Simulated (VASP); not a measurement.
# MnS: cell size against the level of theory, part 4 of 4

Aim: relax MnS at several levels and hold each cell against experiment. LASPH is on for some levels and off for others; the table marks which. The start is a cell from a database of measured crystal structures.

VASP 6.6.1, plane waves and PAW; the level of theory is named at each step.

Still holding for the runs below: The cell holds one magnetic atom, so no antiferromagnetic order fits into it. Experiment finds antiferromagnetic order in this phase (below 150 K, arxiv:1108.4537), so this ferromagnetic run describes another state. The k-mesh is coarse for a metal.

So far. Step 7 (Relaxation with r2SCAN + rVV10): It ends at 17.51 Å³/atom, -0.9 % from the start, with 0.08 GPa left. The conventional cell has a = 5.193 Å. The largest moment is 4.48 μB. Against plain r2SCAN, the dispersion term moves a by -0.4 %. Step 8 (Relaxation with revPBE + D3(BJ)): It ends at 15.83 Å³/atom, -10.4 % from the start, with 0.00 GPa left. The conventional cell has a = 5.022 Å. The largest moment is 4.08 μB.

The database entry behind the starting cell differs from later determinations by our own check (an axis about 0.2 % short against later determinations), so it need not match the best structure at ambient conditions.

## (9) Relaxation with PBE + D4

This step: PBE with D4, spin-polarised from a ferromagnetic start (one magnetic atom a cell); plane waves and PAW (Mn_pv, S) (VASP 6.6.1).

D4 lets the coefficients depend on atomic charges too.

The input, INCAR:

```
SYSTEM = MnS
PREC = Accurate
ENCUT = 520
EDIFF = 1E-06
NELM = 100
ISMEAR = -1
SIGMA = 0.05
LREAL = .FALSE.
ALGO = Normal
GGA = PE
IVDW = 13
NBANDS = 16
ISPIN = 2
MAGMOM = 4 0
LMAXMIX = 4
LORBIT = 11
LWAVE = .FALSE.
LCHARG = .FALSE.
KPAR = 2
IBRION = 2
NSW = 60
ISIF = 3
EDIFFG = -0.01
```

The input, POSCAR:

```
MnS
1.0
    0.0000000000      2.6045000000      2.6045000000
    2.6045000000      0.0000000000      2.6045000000
    2.6045000000      2.6045000000      0.0000000000
Mn S
1 1
Direct
    0.0000000000      0.0000000000      0.0000000000
    0.5000000000      0.5000000000      0.5000000000
```

The input, KPOINTS:

```
Automatic mesh
0
Gamma
7 7 7
0 0 0
```

Potentials, in the order of the species: Mn_pv and S (PBE family, release 64).

Launch:

```bash
mpirun -np 2 vasp_std
```

Log:

```text
[... set-up lines as in an earlier step ...]
 entering main loop
       N       E                     dE             d eps       ncg     rms          rms(c)
[... 15 cycles as in an earlier step ...]
   1 F= -.14882269E+02 E0= -.14879472E+02  d E =-.148823E+02  mag=     4.6926
[...]
N       E                     dE             d eps       ncg     rms          rms(c)
DAV:   1    -0.173178683552E+02   -0.32408E+01   -0.46215E+01  1280   0.923E+01    0.181E+01
DAV:   2    -0.144626701129E+02    0.28552E+01   -0.15550E+01  1280   0.532E+01    0.127E+01
DAV:   3    -0.140855789889E+02    0.37709E+00   -0.18590E+00  1352   0.222E+01    0.443E+00
DAV:   4    -0.140898942166E+02   -0.43152E-02   -0.56061E-01  1336   0.674E+00    0.297E+00
[...]
DAV:  10    -0.140771396518E+02   -0.11485E-05   -0.96886E-06  1344   0.294E-02    0.320E-02
DAV:  11    -0.140771412171E+02   -0.15653E-05   -0.50012E-06  1448   0.198E-02    0.132E-02
DAV:  12    -0.140771409284E+02    0.28870E-06   -0.10503E-06   720   0.922E-03
   2 F= -.14965009E+02 E0= -.14959866E+02  d E =-.827402E-01  mag=     4.4197
 trial-energy change:   -0.082740  1 .order   -0.083493   -0.151512   -0.015473
 step:   1.1181(harm=  1.1137)  dis= 0.00000  next Energy=   -14.965922 (dE=-0.837E-01)
[...]
N       E                     dE             d eps       ncg     rms          rms(c)
DAV:   1    -0.141135020190E+02   -0.36361E-01   -0.68110E-01  1280   0.118E+01    0.215E+00
DAV:   2    -0.140737926517E+02    0.39709E-01   -0.18440E-01  1280   0.680E+00    0.188E+00
DAV:   3    -0.140685866343E+02    0.52060E-02   -0.11701E-02  1352   0.179E+00    0.451E-01
DAV:   4    -0.140679051876E+02    0.68145E-03   -0.39887E-03  1344   0.373E-01    0.292E-01
DAV:   5    -0.140677548003E+02    0.15039E-03   -0.47106E-04  1424   0.286E-01    0.172E-01
DAV:   6    -0.140677041479E+02    0.50652E-04   -0.87540E-05  1416   0.853E-02    0.706E-02
DAV:   7    -0.140677007516E+02    0.33963E-05   -0.22453E-05  1416   0.471E-02    0.269E-02
DAV:   8    -0.140676991826E+02    0.15689E-05   -0.47226E-06  1408   0.167E-02    0.655E-03
DAV:   9    -0.140676986808E+02    0.50183E-06   -0.28615E-07   640   0.440E-03
   3 F= -.14966058E+02 E0= -.14960760E+02  d E =-.837890E-01  mag=     4.3707
[...]
reached required accuracy - stopping structural energy minimisation
```

Wall time 42 s (2 MPI ranks of Intel Xeon Platinum 8259CL at 2.50GHz (Skylake/Cascade Lake), shared host); peak memory 0.34 GiB.

Parts of OUTCAR (step 9):

```text
  Edisp (eV):   -0.89836

  Total      -0.01252    -0.01252    -0.01252     0.00000     0.00000    -0.00000
  in kB      -0.63957    -0.63957    -0.63957     0.00000     0.00000    -0.00000
  external pressure =       -0.64 kB  Pullay stress =        0.00 kB

 POSITION                                       TOTAL-FORCE (eV/Angst)
 -----------------------------------------------------------------------------------
     -0.00000      0.00000      0.00000        -0.000000     -0.000000      0.000000
      2.50286      2.50286      2.50286         0.000000      0.000000     -0.000000
 -----------------------------------------------------------------------------------
    total drift:                               -0.000000      0.000000      0.000000

  FREE ENERGIE OF THE ION-ELECTRON SYSTEM (eV)
  ---------------------------------------------------
  free  energy   TOTEN  =       -14.9660580108 eV

  energy  without entropy=      -14.9554622920  energy(sigma->0) =      -14.96076015

 magnetization (x)
# of ion       s       p       d       tot
------------------------------------------
    1        0.054   0.044   3.900   3.998
    2        0.028   0.055   0.000   0.082
--------------------------------------------------
tot          0.082   0.099   3.900   4.080

[... 2 parts as in an earlier step ...]

[... 2 further parts left out ...]
[key lines of the parts left out:]
E-fermi :   8.0091
```

Spin moment in the PAW sphere by atom:

```csv
atom,spin moment in the PAW sphere (μB)
Mn1,4.00
S2,0.08
```

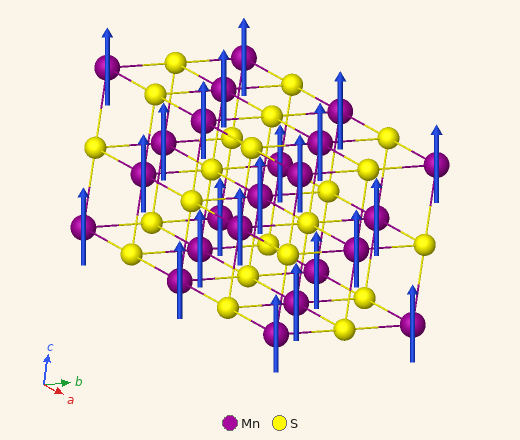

Spin moment in the PAW sphere as arrows, the longest 4.00 μB. Up and down stand for the sign. Arrows give size and sign along the axis of quantisation, drawn up and down the page. 2×1×1 conventional cells are drawn. Some periodic images of atoms are drawn too.

It ends at 15.68 Å³/atom, -11.3 % from the start, with -0.06 GPa left. The conventional cell has a = 5.006 Å. The largest moment is 4.00 μB. Against plain PBE, the dispersion term moves a by -2.2 %.

## (10) The cells as a table

This step: relaxed cells at several levels; plane waves and PAW (VASP 6.6.1).

Derived from the runs above.

Lengths are those of the conventional cell; cost is the wall time of each run, as given at its step, times its ranks, without the set-up around it; LASPH differs between rows, which moves results and costs too. Results by level, by row:

```csv
level,volume (Å³/atom),change from the start (%),a (Å),largest site moment (μB),cost (core minutes),LASPH
LDA,13.61,-23,4.775,3.142,2.3,off
PBEsol,15.18,-14.1,4.952,3.829,2.33,off
PBE,16.75,-5.2,5.117,4.157,1.2,off
r2SCAN,17.74,0.4,5.216,4.492,3.73,on
PBE + D3(BJ),15.83,-10.4,5.022,4.026,2.3,off
r2SCAN + rVV10,17.51,-0.9,5.193,4.483,9.04,on
revPBE + D3(BJ),15.83,-10.4,5.022,4.078,3.6,off
PBE + D4,15.68,-11.3,5.006,3.998,1.4,off
```

## (11) Summary of results

```
volume, LDA             : 13.61 Å³/atom
volume, PBEsol          : 15.18 Å³/atom
volume, PBE             : 16.75 Å³/atom
volume, r2SCAN          : 17.74 Å³/atom
volume, PBE + D3(BJ)    : 15.83 Å³/atom
volume, r2SCAN + rVV10  : 17.51 Å³/atom
volume, revPBE + D3(BJ) : 15.83 Å³/atom
volume, PBE + D4        : 15.68 Å³/atom
```

**Reading.** For MnS the levels give volumes between 13.61 Å³/atom (LDA) and 17.74 Å³/atom (r2SCAN), a spread of 30.4 %, while the cost of the finished runs spans a factor of 7.5. Within 1 % of experiment on every length: r2SCAN and r2SCAN + rVV10. The nearest is r2SCAN. Thermal and zero-point expansion, often some tenths of a per cent in length, bear on this order: with the measured lengths lowered by an assumed 0.4 % the nearest becomes r2SCAN + rVV10. The costs hold the number of ionic steps as well as the price of the functional. The closing table has room for seven levels; PBE + D4 stands in the table of levels alone. Adding D3(BJ) to PBE changes the volume by -5.5 % (a by -1.9 %). Adding rVV10 to r2SCAN changes the volume by -1.3 % (a by -0.4 %). Adding D4 to PBE changes the volume by -6.4 % (a by -2.2 %). Within 0.02 Å all end in space group Fm-3m; the runs can't lower the symmetry of the start. The k-sampling is coarse for a metal, so the Fermi level, moments, pressures and the shape of the cell carry errors. Only the typed magnetic starts were tried, so the magnetic ground state may differ and with it the other results. Only ferromagnetic starts were used, while the crystal orders antiferromagnetically, so what depends on the order belongs to another state. LASPH is on for some levels and off for others, so differences between them are not the functional's alone. The largest site moment differs between levels, from 3.14 μB (LDA) to 4.49 μB (r2SCAN); larger moments and larger volumes go together in magnets, so the two can't be judged apart. Each is a single relaxation on the plane waves of the start cell, so larger changes of volume carry a basis-set error that was not tested here.

Computed beside measured:

| quantity | measured | LDA | PBEsol | PBE | r2SCAN | PBE + D3(BJ) | r2SCAN + rVV10 | revPBE + D3(BJ) |
| --- | --- | --- | --- | --- | --- | --- | --- | --- |
| lattice constant a (Å) | 5.224 | 4.775 (-8.6 %) | 4.952 (-5.2 %) | 5.117 (-2.0 %) | 5.216 (-0.1 %) | 5.022 (-3.9 %) | 5.193 (-0.6 %) | 5.022 (-3.9 %) |

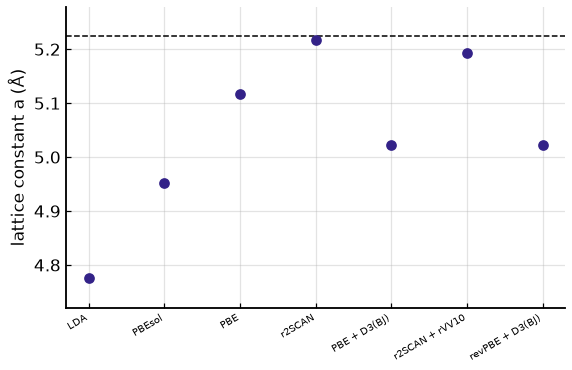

The lattice constant a by level; the dashed line is the measured value.

Measured values from arxiv:1108.4537 (2011).

**Verdict.** For the lattice constant a, of the levels listed nearest comes r2SCAN (-0.1 %) and farthest LDA (-8.6 %). The runs are ferromagnetic and the sample is antiferromagnetic, so the match is not graded. For lattice constants the calculation has a static lattice, without zero-point motion or thermal expansion (measured at up to 300 K).

[Lines on the potential files, build, host, timing and source positions are cut from VASP's logs without a mark.]

[Logs are printed without paths, hosts, clocks, repeated set-up lines and the standing remarks that a program may print on its own settings, such as how far it seeks lower states.]

[Hosts, paths, dates, database ids (printed as entryN), source tags and the programs' standing remarks are cut or masked in the printed files.]

[A measured line is paired with the nearest computed mode of its activity, which favours agreement.]

[In band tables of VASP the shares of atoms and orbitals are scaled to a sum of 1 inside the atoms' spheres.]
